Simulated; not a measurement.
# Single-point calculation, with input and output: Si3NH9ClF

The run: single-point calculation of Si3NH9ClF. Method and program: RKS PBE0-D4/def2-TZVPP.

The geometry is the product side of a reaction. The reaction was set up to form Si1–F7 and Cl2–H6 and to break Si1–Cl2 and H6–F7 (atoms counted from 1 in the order of the input); sticks are drawn by distance alone. The geometry comes from this level: PBE0-D4/def2-TZVP.

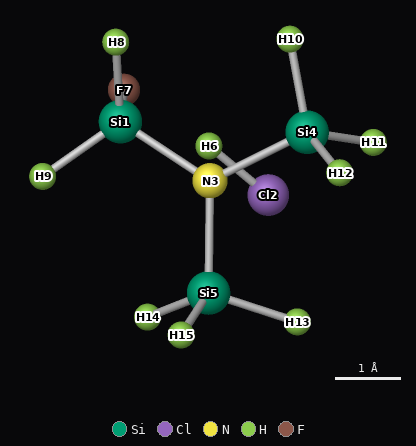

The input geometry (ball-and-stick view, seen at a tilt; atoms are numbered from 1 in the order of the input).

## Input file
```yaml
crystal:
  periodic: [false, false, false]
  atoms:
    - {symbol: Si, position_ang: [-0.175586, 1.509811, 0.843370]}
    - {symbol: Cl, position_ang: [3.118962, -0.914602, 0.160469]}
    - {symbol: N, position_ang: [-0.494653, 0.102051, -0.065346]}
    - {symbol: Si, position_ang: [-1.090900, -1.363639, 0.674211]}
    - {symbol: Si, position_ang: [-0.118713, 0.058367, -1.774315]}
    - {symbol: H, position_ang: [2.590234, 0.045301, 0.833000]}
    - {symbol: F, position_ang: [1.292853, 1.426859, 1.511482]}
    - {symbol: H, position_ang: [-1.118102, 1.648882, 1.972014]}
    - {symbol: H, position_ang: [-0.149276, 2.688467, -0.049940]}
    - {symbol: H, position_ang: [-1.475630, -1.040104, 2.071577]}
    - {symbol: H, position_ang: [-0.054679, -2.425143, 0.670854]}
    - {symbol: H, position_ang: [-2.276450, -1.852309, -0.077748]}
    - {symbol: H, position_ang: [0.213744, -1.341662, -2.138688]}
    - {symbol: H, position_ang: [1.026249, 0.959587, -2.051183]}
    - {symbol: H, position_ang: [-1.288051, 0.498134, -2.579757]}
basis:
  gaussian: {orbitals: def2-TZVPP}
hamiltonian: {xc: pbe0, dispersion: d4}
output: {orbitals: {seedname: orbitals}}
```

Run on 4 CPU threads and a GPU, shared host.

Command:
```bash
dft run in.yaml --threads 4 --pin off --events-out ev --progress --plain --max-ram 66560MiB --backend cuda --devices 0, --max-vram 37GiB
```

## Output
```
Functional definition: PBE0
  name "PBE0"
  cite "Adamo & Barone, J. Chem. Phys. 110, 6158 (1999) doi:10.1063/1.478522"
  cite "Perdew, Burke & Ernzerhof, Phys. Rev. Lett. 77, 3865 (1996) doi:10.1103/PhysRevLett.77.3865"
  parent pbe
  parameter a = 0.25
  parameter kappa = 0.804
  parameter beta = 0.06672455060314922
  exchange = (1 - a)*pbe_x(kappa = kappa, mu = beta*pi^2/3) + a*exact_x
  correlation = pbe_c(beta = beta)
2040 factors; their error is unknown
mean field evaluation 1: about -40490.0326 eV, gradient 6.4e1 eV
mean field evaluation 2: about -40476.7850 eV, gradient 9.7e1 eV
mean field evaluation 4: about -40497.0599 eV, gradient 6.2e0 eV
mean field evaluation 8: about -40497.1148 eV, gradient 6.1e-2 eV
mean field evaluation 16: about -40497.2085 eV, gradient 2.0e-5 eV
mean field -40497.20854725 eV, -1488.2449641176 hartree, gradient 2.0e-5 eV, S^2 0.000000; 0 other end points of the search recorded, 0 dependent functions left out
reference -40497.20858778 eV, -1488.2449656071 hartree; 42, 42 occupied and 314, 314 virtual orbitals, 2040 factors
Total energy: -40497.60072663 eV, -1488.2593764439 hartree
```

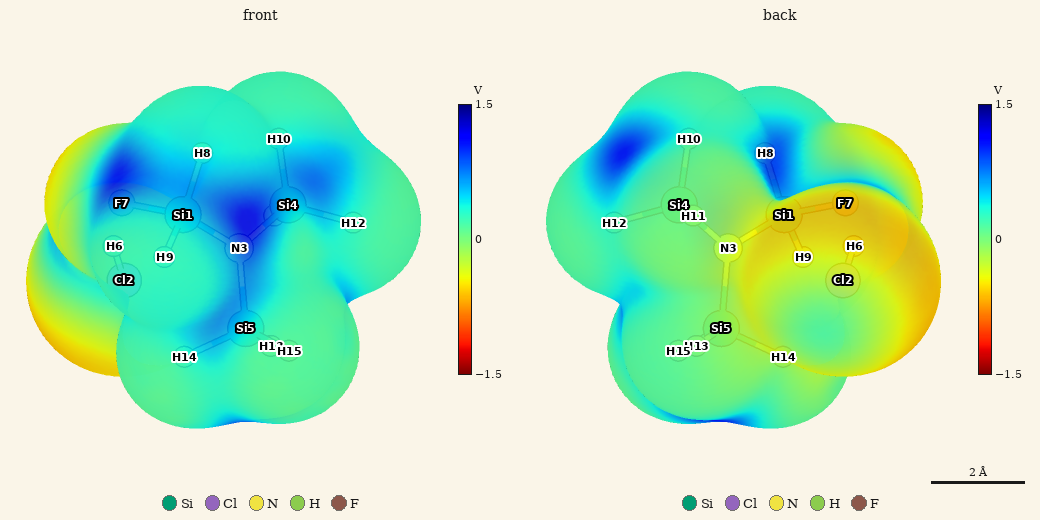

The electrostatic potential painted on the density surface at 0.001 e/bohr³, seen at a tilt and from behind; the colour scale runs from red (negative) to blue (positive).

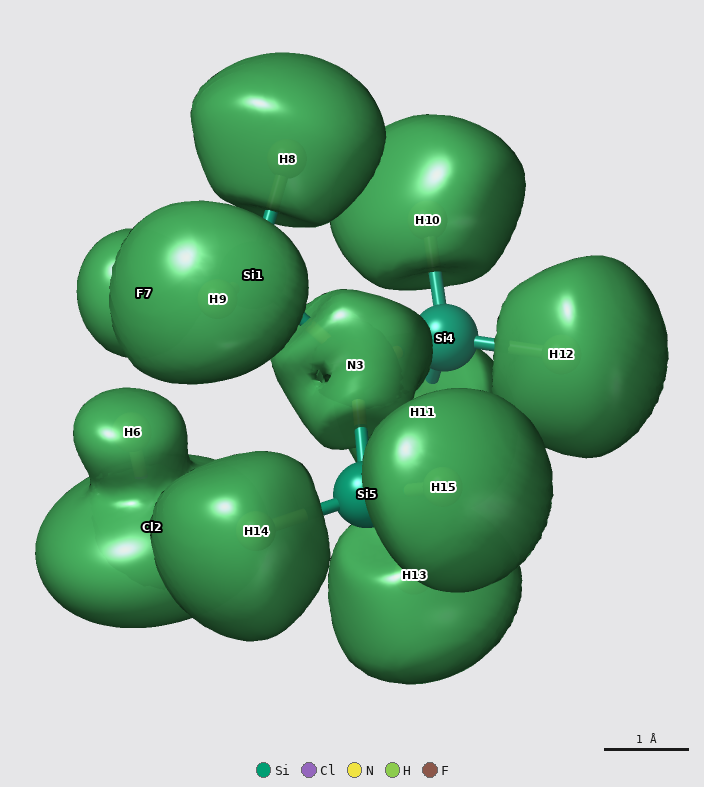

Isosurface of the ELF at 0.75 (green), seen at a tilt. Core shells and regions of very low density are left out. Values along some short contacts: Si–F (1.62 Å): the ELF peaks at about 0.85 between the atoms.

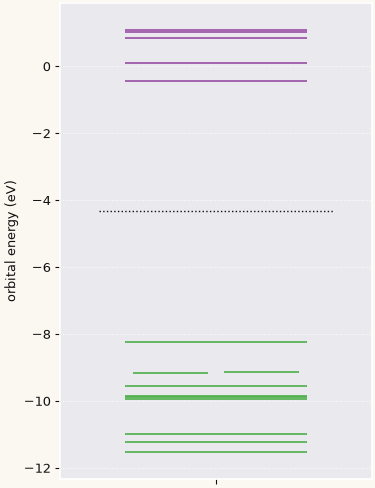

Orbital energies near the frontier; the dotted line parts filled from empty levels, and levels within 0.02 eV of each other stand side by side. Highest filled −8.25 eV, lowest empty −0.42 eV, 7.83 eV apart.

## Summary

| quantity | value |
| --- | --- |
| outcome | converged |
| total energy | −40497.6007 eV |
| mean-field energy | −40497.2086 eV |
| dispersion energy | −0.3921 eV |
| SCF solution under orbital rotations | stable |
| HOMO | −8.25 eV |
| LUMO | −0.42 eV |
| wall time | 11 s (CPU time 3.4 s; the host was busy) |
| peak memory | 0.86 GiB |

Hardware: one NVIDIA H100 GPU, with 4 threads of AMD EPYC 7R13. The machine and GPU were shared with other jobs. The program was a development build.
